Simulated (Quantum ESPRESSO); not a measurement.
# Infrared lines of ZnSe

Stilleite (ZnSe) in the cubic space group F4̄3m, with a = 5.735 Å. Zone-centre modes computed with PBE in Quantum ESPRESSO (a plane-wave cutoff of 680 eV and 8 × 8 × 8 k-points), at the computed lattice constants. Each line is drawn with a width of 12 cm⁻¹, chosen for the plot; the lines are those of transverse modes, and the longitudinal ones of polar modes lie higher.

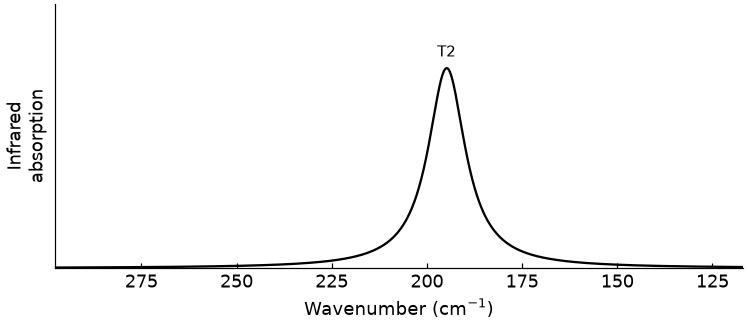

With two atoms in the primitive cell there are 3 optical modes. The two transverse ones lie at 194.8 cm⁻¹; the longitudinal one is lifted by its electric field.

Wall times in the study that this comes from, which may hold more runs than are used here (PBE, ZnSe, 2 atoms, k-mesh 8×8×8, cutoff 50 Ry), on shared hosts:

| program | run | hardware | wall time |
| --- | --- | --- | --- |
| Quantum ESPRESSO's pw.x | SCF | 4 MPI ranks of Intel Xeon at 2.60GHz (Ice Lake) | 7.4 s |
| Quantum ESPRESSO's ph.x | phonons by linear response | 4 MPI ranks of Intel Xeon at 2.60GHz (Ice Lake) | 96 s |
| Quantum ESPRESSO's dynmat.x | zone-centre modes, IR and Raman | 1 thread of Intel Xeon at 2.60GHz (Ice Lake) | 0.58 s |

Each time is that of one step. Some steps read the files of earlier runs, which need not all be listed here.

[This study's Quantum ESPRESSO runs used version 7.5.]
